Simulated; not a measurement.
# Hf4CN4: single-point calculation

System: Hf4CN4 (slab, 9 atoms in the cell).
Method: DFT PBEsol, scalar-relativistic, plane waves, PAW, no spin polarisation.

The structure derives from an entry of the Crystallography Open Database. It belongs to a series of runs on one base structure; here: C lifted by +1.20 A from its best place. Figures and captions count atoms from 1; the log counts them from 0 in places.

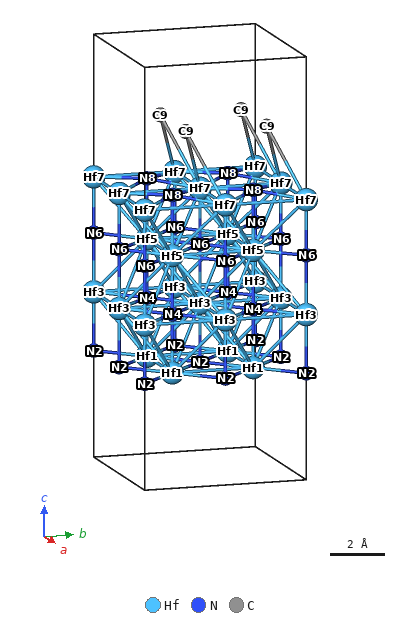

*The structure as given in the input (ball-and-stick view of the 2 × 2 repeat of the cell, with the vacuum cut short, seen slightly off an axis; atoms are numbered from 1 in the order of the input). An atom can appear more than once, as a periodic image.*

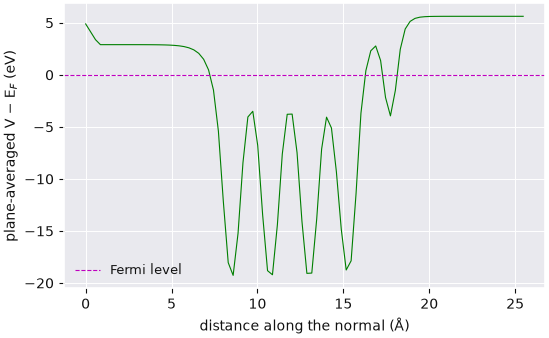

*Plane average of the electrostatic potential energy of an electron across the cell, from the Fermi level.*

The vacuum level lies 5.62 eV above the Fermi level on the upper side and 2.90 eV on the lower.

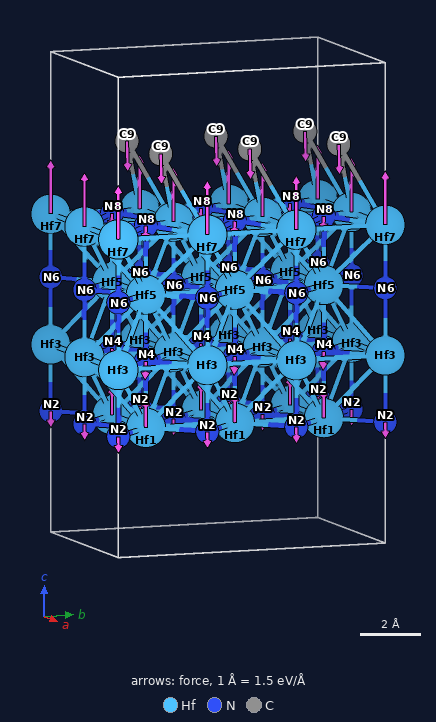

*Forces on the atoms as pink arrows (ball-and-stick view of the 2 × 3 repeat of the cell, with the vacuum cut short, seen slightly off an axis; atoms are numbered from 1 in the order of the input); the smallest are left out.*

The largest act on Hf7 (2.78 eV/Å); C9 (1.60 eV/Å); Hf1 (1.55 eV/Å); N4 (1.01 eV/Å), among others. The geometry is not a stationary point of this energy.

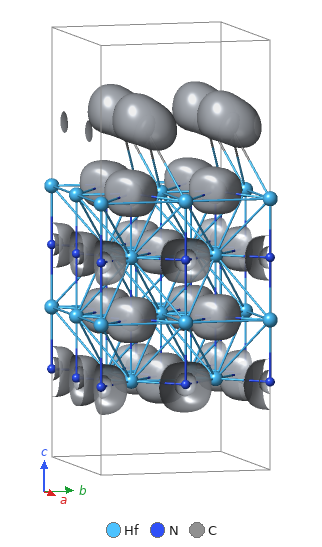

*Isosurface of the ELF at 0.65 (grey), seen slightly off an axis. Only the valence region is drawn (cores and ρ < 0.01 e/Å³ removed). Sticks mark near contacts.*

Values along the shortest contacts: Hf–N (2.14 Å): the ELF is about 0.20 at the midpoint (no shared pair; the contact is polar). Hf–Hf (3.12 Å): the ELF is about 0.20 at the midpoint (no localised pair between them). Core electrons are frozen (PAW), so the fields are smoothed inside the atomic spheres.

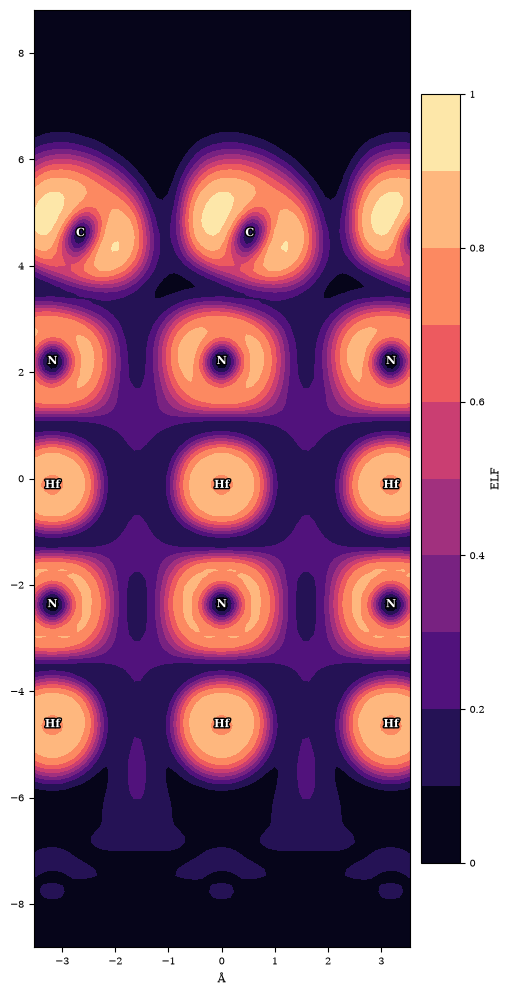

*Electron localisation function on the (100) plane of the calculation cell, a cut from vacuum to vacuum.*

Hf–N (2.25 Å): the ELF peaks at about 0.80 in the valence shell of N, 0.6 Å from its nucleus, and drops to about 0.15 between the two atoms (a polar contact without a shared pair, in a metal). Hf–N (2.32 Å): the ELF is about 0.15 at the midpoint; a polar contact without a shared pair, in a metal. Hf–Hf (3.18 Å): the ELF is about 0.20 at the midpoint; no localised pair between them. The strong features right at Hf lie inside the PAW spheres (semicore, d or f shells) and say nothing about bonding.

The input that produced these results follows, with the program's output.

## Input
```yaml
crystal:
  lattice:
    - [3.1830776023, 0.0, 0.0]
    - [0.0, 3.1830776023, 0.0]
    - [0.0, 0.0, 25.752327273]
  atoms:
    - { symbol: Hf, position: [0.5, 0.5, 0.330067256] }
    - { symbol: "N", position: [0.0, 0.0, 0.330067256] }
    - { symbol: Hf, position: [0.0, 0.0, 0.4174681241] }
    - { symbol: "N", position: [0.5, 0.5, 0.4174681241] }
    - { symbol: Hf, position: [0.5, 0.5, 0.5047187379] }
    - { symbol: "N", position: [0.0, 0.0, 0.505813582] }
    - { symbol: Hf, position: [0.0, 0.0, 0.5887746984] }
    - { symbol: "N", position: [0.5, 0.5, 0.5949915616] }
    - { symbol: C, position: [0.5, 0.6666666667, 0.6884649276] }
basis:
  ecutwfc: 420
kpoints:
  mp_grid: { grid: [9, 9, 1] }
hamiltonian:
  xc: pbesol
scf:
  occupations: { method: gaussian, width: 0.1 }
output:
  forces: true
  stress: true
  eigenvalues: true
  write_density: true
  write_potential: true
  elf: true
  volumetric_format: npy
efield:
  axis: 3
  dipole_correction: true
  ramp_width: 0.04
```

Launched with:
```bash
dft run input.yaml --threads 2 --pin off --max-ram 5120MiB --backend cpu --events-out ev --progress --plain --runs-dir out
```

## What the program printed
```
Engine: dft, x86_64-unknown-linux-gnu
Pseudopotentials: kind: paw
Pseudopotential: Hf, paw, valence charge 26, recommended cutoff 420 eV (normal), Hf.paw
Pseudopotential: N, paw, valence charge 5, recommended cutoff 420 eV (normal), N.paw
Pseudopotential: C, paw, valence charge 4, recommended cutoff 420 eV (normal), C.paw
Functional definition: PBEsol
  exchange = pbesol_x
  correlation = pbesol_c
Crystal: 9 atoms, lattice volume = 260.922 Å³
Basis set: ecut = 420 eV, 5135 PW (Γ), exchange–correlation on 48×48×360 points (8 copies of the dense FFT grid, shifted against one another)
Bands: 77, of which v1, the nominal top of the filled ones, is band 64 counted from 1 (63 counted from 0)
Symmetry: 2 space group operations
Space group: Pm (ITA 6), of the structure as read, at distance tolerance 6.4e-5 Å
k-points: 25 of 81 (time reversal used)
Non-local potential: Hf, projectors of the file, l = 0: 3, l = 1: 2, l = 2: 2, l = 3: 3
Non-local potential: N, projectors of the file, l = 0: 2, l = 1: 2, l = 2: 1
Non-local potential: C, projectors of the file, l = 0: 2, l = 1: 2, l = 2: 1
PAW form: soft (Blöchl's): semilocal exchange-correlation on the pseudo side does not see the compensation charge
PAW frozen core: Hf, regenerated for the run's functional, and the local potential with it (the file was generated under x = pbe(κ = 0.804, μ = 0.2195149727645171), c = pbe(β = 0.06672455060314922))
PAW frozen core: N, regenerated for the run's functional, and the local potential with it (the file was generated under x = pbe(κ = 0.804, μ = 0.2195149727645171), c = pbe(β = 0.06672455060314922))
PAW frozen core: C, regenerated for the run's functional, and the local potential with it (the file was generated under x = pbe(κ = 0.804, μ = 0.2195149727645171), c = pbe(β = 0.06672455060314922))
PAW one-centre angular grid: Hf, 590 points (default); XC on 64 Gauss nodes
PAW one-centre angular grid: N, 110 points (default); XC on 64 Gauss nodes
PAW one-centre angular grid: C, 110 points (default); XC on 64 Gauss nodes
Initial density: superposition of atomic densities (neutral atoms: chi_scale 0, normalization atom), corrected by the library's trained network
Initial wavefunctions: pseudopotential atomic-orbital guess
Functional: x = pbesol(κ = 0.804, μ = 0.12345679012345678), c = pbesol(β = 0.046)
SCF iter   1: F=—  HF=-64158.651289 eV  |F-HF|=—  |Δ(HF+E_count)|=         —  Δρ=9.76e-3  dr2=1.11e0  ethr=1.77e-3  p=-0.171 e·Å  D=-1.19e-1 V/Å  ΔV_dip=3.06 eV  dr2_dipole=3.17e-1  V_vac-E_F(+/−)=6.08/3.02 eV  ⟨swp⟩=6.8  Hψ=8064  notcnv=0  defer=3
efield: sawtooth ramp at fractional position 0.9893 (placed from the atoms, in the widest stretch of the axis that holds none; the zero of the levels goes with the place), width 0.0400; the density the first Hamiltonian is built on has a dipole p = -0.171 e·Å; the dipole correction subtracts the counter field D = -1.19e-1 V/Å, which shifts the + side's vacuum level by +3.06 eV against the − side's; the planar-averaged density in the ramp window peaks in size at 3.8e-5 e/Å³
preconditioner: auto → LDOS  [metal: Δε(μ)=0.019 eV  Ē_g=16.875 eV  σ=0.100 eV  W_gap=0.10  n_scr=62 (ndim 8)  ℏωp=25.2 eV  f_vac=0.539  D(μ)=4.85/eV (n_scr^D=14)  β→1.0]
SCF iter   2: F=—  HF=-64158.585093 eV  |F-HF|=—  |Δ(HF+E_count)|=   6.62e-2  Δρ=4.49e-3  dr2=7.91e-2  ethr=8.69e-4  p=-0.146 e·Å  D=-1.01e-1 V/Å  ΔV_dip=2.60 eV  dr2_dipole=9.72e-6  V_vac-E_F(+/−)=5.62/3.02 eV  ⟨swp⟩=2.0  Hψ=2758  notcnv=0  defer=153
SCF iter   3: F=—  HF=-64158.579084 eV  |F-HF|=—  |Δ(HF+E_count)|=   6.01e-3  Δρ=2.38e-3  dr2=2.05e-2  ethr=6.18e-5  p=-0.146 e·Å  D=-1.02e-1 V/Å  ΔV_dip=2.61 eV  dr2_dipole=2.78e-4  V_vac-E_F(+/−)=5.59/2.98 eV  ⟨swp⟩=2.2  Hψ=3450  notcnv=0  defer=153
SCF iter   4: F=—  HF=-64158.574347 eV  |F-HF|=—  |Δ(HF+E_count)|=   4.74e-3  Δρ=4.87e-4  dr2=1.43e-3  ethr=1.60e-5  p=-0.148 e·Å  D=-1.03e-1 V/Å  ΔV_dip=2.64 eV  dr2_dipole=1.81e-5  V_vac-E_F(+/−)=5.60/2.95 eV  ⟨swp⟩=3.0  Hψ=4227  notcnv=0  defer=153
SCF iter   5: F=—  HF=-64158.574190 eV  |F-HF|=—  |Δ(HF+E_count)|=   1.57e-4  Δρ=1.59e-4  dr2=1.19e-4  ethr=1.12e-6  p=-0.149 e·Å  D=-1.04e-1 V/Å  ΔV_dip=2.67 eV  dr2_dipole=6.53e-6  V_vac-E_F(+/−)=5.60/2.94 eV  ⟨swp⟩=2.4  Hψ=3573  notcnv=0  defer=153
SCF iter   6: F=—  HF=-64158.574178 eV  |F-HF|=—  |Δ(HF+E_count)|=   1.14e-5  Δρ=7.43e-5  dr2=4.70e-5  ethr=9.26e-8  p=-0.150 e·Å  D=-1.04e-1 V/Å  ΔV_dip=2.68 eV  dr2_dipole=4.80e-8  V_vac-E_F(+/−)=5.61/2.92 eV  ⟨swp⟩=3.0  Hψ=4003  notcnv=0  defer=153
SCF iter   7: F=—  HF=-64158.574227 eV  |F-HF|=—  |Δ(HF+E_count)|=   4.90e-5  Δρ=3.12e-5  dr2=1.29e-5  ethr=3.67e-8  p=-0.151 e·Å  D=-1.05e-1 V/Å  ΔV_dip=2.70 eV  dr2_dipole=8.95e-8  V_vac-E_F(+/−)=5.62/2.91 eV  ⟨swp⟩=3.1  Hψ=3674  notcnv=0  defer=153
SCF iter   8: F=—  HF=-64158.574228 eV  |F-HF|=—  |Δ(HF+E_count)|=   1.27e-6  Δρ=1.46e-5  dr2=9.31e-7  ethr=1.01e-8  p=-0.152 e·Å  D=-1.06e-1 V/Å  ΔV_dip=2.72 eV  dr2_dipole=1.29e-8  V_vac-E_F(+/−)=5.62/2.90 eV  ⟨swp⟩=2.4  Hψ=3001  notcnv=0  defer=153
SCF iter   9: F=-64158.574229 eV  HF=-64158.574229 eV  |F-HF|=7.04e-8  |Δ(HF+E_count)|=   2.37e-7  Δρ=4.64e-6  dr2=9.50e-8  ethr=7.81e-11  p=-0.152 e·Å  D=-1.06e-1 V/Å  ΔV_dip=2.72 eV  dr2_dipole=9.58e-9  V_vac-E_F(+/−)=5.62/2.90 eV  ⟨swp⟩=19.0  Hψ=22030  notcnv=0
SCF 1 converged in 9 iterations: F = -64158.574229 eV  dr2 = 9.50e-8
  greatest PAW one-centre occupation: 0.998 electrons in one spin orbital (limit 2), on the Hf atom at site 6 (counted from 0), in its partial waves of l = 3
WARN: The output density's exchange-correlation potential varies sharply where the density is thin. Do not read a vacuum level from v_tot or v_xc, or from such a field of the output density. On a cell that repeats whose density bears no net charge and no dipole along the vacuum's axis use v_es (v_loc + v_h of the components); under efield.dipole_correction with no amplitude use v_es + v_field, which holds any external_charges[].barrier, or the levels of the report's work_function block, which leave it out; under a non-zero efield.amplitude the vacuum is tilted and has no level; on a cell that repeats and bears such a dipole with no correction it is tilted too, and efield.dipole_correction with no amplitude gives each side of its ramp a level where efield: is served; in a cell that repeats whose density bears a net charge (total_charge, or a fill off its count) it is curved and has none; of a slab under crystal.periodic whose density bears no net charge use v_es, which has a level on each side, short of where the two are joined; of another it falls or rises all the way out and has none; of a slab beside external_charges read slab_vacuum_level instead, which it has where they leave it neutral. The grid or the basis barely resolves most such structure, and the values can differ between equally converged runs; as a rule a tighter scf.convergence.dr2_threshold does not remove it. Where the density itself ripples (under the LDA too) a higher basis.ecutwfc lessens it. The files hold the spikes' plane waves up to the density's cutoff. Files: v_tot_of_output_density and the like, and their columns of v_z.tsv (output.write_potential); v_xc_of_output_density and the like, and their columns of v_comp_z.tsv (output.write_potential_components). Measured: with its Gaussian average of σ = 0.25 Å subtracted twice, the exchange-correlation potential is over 0.1 eV at 30 of the grid points where the equally averaged density (valence and model cores) is under 1e-3 e/Å³, and 0.205 eV at the most among them, at an averaged density of 2.4e-7 e/Å³. The input density's (outcome.potential() and, of a run that writes arrays, v_tot and v_xc) is over 0.1 eV, so measured, at 392 points of its own thin density, 0.262 eV at the most. See output.write_potential in the manual, Limitations
SCF converged after 9 iterations
Free energy (F): -64158.574229 eV
Harris-Foulkes:  -64158.574229 eV  (|F-HF|=7.04e-8)
Internal energy: -64158.550401 eV  (E = F + TS)
E sigma→0 (E₀):  -64158.562315 eV
Entropy (-TS):   -0.023828 eV (-2.648 meV/atom)
Fermi energy:    5.967302 eV
Dipole field:    D = -0.105771 V/Å  (p = -0.152517 e·Å, saw-weighted, corrected)
Work function:   Φ+ = 5.6239 eV   Φ− = 2.9001 eV
Levels:          The Fermi level and band energies are counted from a zero that moves with the ramp; work functions are not
--- Per-component energies (eV) ---
  E_band       = -1471.346112
  E_kinetic    = 2285.502104
  E_local      = -277152.681789  (includes V_loc(G=0)·N_el)
  E_nonlocal   = -4742.483724
  E_hartree    = 136985.392144
  E_xc         = -1472.096838
  E_vxc        = -1421.836124  (∫ρ·V_xc dr)
  E_paw        = -27809.479948  (= ΣΔE_a)
  E_vpaw       = 5603.879256  (= ΣTr[D̂ρ^β])
  E_aug_tail   = 0.000368  (compensation charges beyond the density's cutoff)
  E_efield     = 0.008066  (sawtooth field / dipole correction)
  E_vefield    = -14.484992  (∫n·V_field dr)
  E_ewald      = 107742.151356
  E_core_change = 5.137862  (= ΣΔE_core)
  E_smearing   = -0.023828  (= −TS)
  E_closure    = 0.000000  (closes the sum)
  Σ components = -64158.574229   (vs F -64158.574229, Δ=0.00e0)
--- Forces (eV/Å), atoms counted from 1 ---
  atom   1  Hf     0.00000000    -0.01779084     1.55451291
  atom   2  N      0.00000000     0.01276122    -0.89140333
  atom   3  Hf     0.00000000    -0.00282853     0.43884937
  atom   4  N      0.00000000    -0.04802990    -1.00683983
  atom   5  Hf     0.00000000     0.12066202    -0.36567315
  atom   6  N      0.00000000    -0.06694056    -0.08952552
  atom   7  Hf     0.00000000    -0.00004205     2.77680844
  atom   8  N      0.00000000    -0.04325180    -0.82155569
  atom   9  C      0.00000000     0.04545122    -1.59535909
  max |Σ_I F_I| component: 1.86e-4 eV/Å
--- Stress (GPa, compression-positive) ---
       -4.886040       0.000000       0.000000
        0.000000      -4.484223       0.153159
        0.000000       0.153159      -3.167566
  P = ⅓ Tr σ = -4.1793 GPa (-41.793 kbar)
--- Band table (eV; the first three rows and the last of 25) ---
  k-point 0: bands = ["-56.9767", "-56.6233", "-56.5618", "-56.5213", "-25.9865", "-25.7222", "-25.4644", "-25.4628", "-25.4161", "-25.2887", "-25.2881", "-25.1387", "-25.1371", "-25.0886", "-25.0258", "-25.0253", "-11.2313", "-10.5747", "-9.9636", "-9.7339", "-6.9641", "-6.9358", "-6.9354", "-6.9083", "-6.8790", "-6.8497", "-6.8492", "-6.5746", "-6.5677", "-6.5672", "-6.5483", "-6.5215", "-6.5213", "-6.5172", "-6.5109", "-6.5105", "-6.4926", "-6.4924", "-6.4900", "-6.4819", "-6.4540", "-6.4422", "-6.4393", "-6.4383", "-6.4373", "-6.4182", "-6.4152", "-6.4141", "-3.3506", "-0.3484", "0.0269", "1.4672", "2.0641", "2.1500", "2.1500", "2.3066", "2.3074", "2.3319", "3.1210", "3.1212", "3.1679", "3.4053", "3.4082", "4.3648", "5.3173", "5.5603", "6.1204", "6.2392", "6.3384", "7.2627", "7.3359", "8.0568", "8.1081", "8.1150", "8.1482", "8.6428", "8.6808"]
  k-point 1: bands = ["-56.9741", "-56.6195", "-56.5588", "-56.5205", "-25.9788", "-25.7249", "-25.5502", "-25.4619", "-25.4538", "-25.2889", "-25.2739", "-25.2253", "-25.1319", "-25.0871", "-25.0475", "-25.0254", "-11.0510", "-10.4268", "-9.8143", "-9.5860", "-6.9616", "-6.9335", "-6.9290", "-6.9061", "-6.8801", "-6.8516", "-6.8449", "-6.5711", "-6.5629", "-6.5615", "-6.5457", "-6.5180", "-6.5171", "-6.5138", "-6.5115", "-6.5070", "-6.4909", "-6.4878", "-6.4855", "-6.4779", "-6.4550", "-6.4421", "-6.4393", "-6.4367", "-6.4355", "-6.4197", "-6.4188", "-6.4144", "-3.2756", "-0.4557", "-0.1099", "1.1347", "1.2383", "1.6280", "1.7569", "1.8872", "1.9215", "2.2377", "2.4338", "2.6487", "2.9224", "3.5031", "4.1309", "5.0798", "5.6087", "5.8670", "5.9249", "6.3365", "6.5869", "6.9500", "7.2822", "7.9551", "8.1253", "8.7989", "8.9229", "9.0078", "9.3933"]
  k-point 2: bands = ["-56.9676", "-56.6099", "-56.5510", "-56.5190", "-25.9710", "-25.7709", "-25.7023", "-25.5971", "-25.4268", "-25.3747", "-25.3287", "-25.2335", "-25.1545", "-25.1149", "-25.0520", "-25.0269", "-10.5736", "-10.0466", "-9.4233", "-9.2002", "-6.9548", "-6.9283", "-6.9158", "-6.9000", "-6.8828", "-6.8438", "-6.8309", "-6.5623", "-6.5488", "-6.5482", "-6.5371", "-6.5197", "-6.5176", "-6.4979", "-6.4938", "-6.4933", "-6.4854", "-6.4766", "-6.4714", "-6.4640", "-6.4564", "-6.4435", "-6.4430", "-6.4339", "-6.4227", "-6.4205", "-6.4192", "-6.4130", "-3.0769", "-0.9176", "-0.7356", "0.1510", "0.3484", "0.8751", "0.9362", "1.0167", "1.0383", "1.4746", "1.7316", "1.8420", "2.0078", "4.8657", "5.4034", "5.5253", "5.9901", "6.1257", "6.4117", "6.6878", "6.9628", "7.1401", "7.3956", "8.0539", "8.3394", "9.2467", "9.7791", "9.9063", "9.9289"]
  k-point 24: bands = ["-56.9355", "-56.5710", "-56.5098", "-56.5014", "-25.9003", "-25.8906", "-25.8174", "-25.7583", "-25.7463", "-25.5477", "-25.5221", "-25.4251", "-25.3544", "-25.3432", "-25.2913", "-25.2841", "-10.2838", "-10.2239", "-9.3925", "-9.1868", "-6.9528", "-6.9503", "-6.9261", "-6.9083", "-6.8710", "-6.8265", "-6.8202", "-6.5620", "-6.5608", "-6.5419", "-6.5328", "-6.5032", "-6.4927", "-6.4885", "-6.4826", "-6.4805", "-6.4769", "-6.4726", "-6.4720", "-6.4683", "-6.4606", "-6.4561", "-6.4540", "-6.4482", "-6.4294", "-6.4204", "-6.4155", "-6.4051", "-1.9219", "0.0922", "0.1220", "0.4549", "0.4932", "0.6531", "0.8540", "1.3585", "1.4120", "1.8629", "2.1699", "2.2998", "2.5780", "3.3129", "3.6092", "5.0359", "5.1132", "5.8111", "5.8859", "6.9237", "8.1978", "8.3238", "8.8800", "9.9577", "10.5997", "10.6664", "10.9867", "11.2811", "11.3751"]
```

## Key numbers

- outcome: converged
- electrons treated: 128
- free energy: −64158.5742 eV
- work function, top face: 5.62 eV
- work function, bottom face: 2.90 eV
- Fermi energy: 5.967 eV
- gap on the k-point mesh: none (metallic)
- work function (upper face): 5.62 eV
- largest force (length of the vector): 2.777 eV/Å
- hardware: 2 threads of Intel Xeon @ 2.90GHz (Ice Lake), 32 GiB of memory available, shared host
- wall time: 28 s (CPU time 56 s)
- peak memory: 0.81 GiB

## Remarks

Warnings of the run: the exchange-correlation potential is rough where the density is thin. Spin–orbit coupling is left out, which matters for Hf.
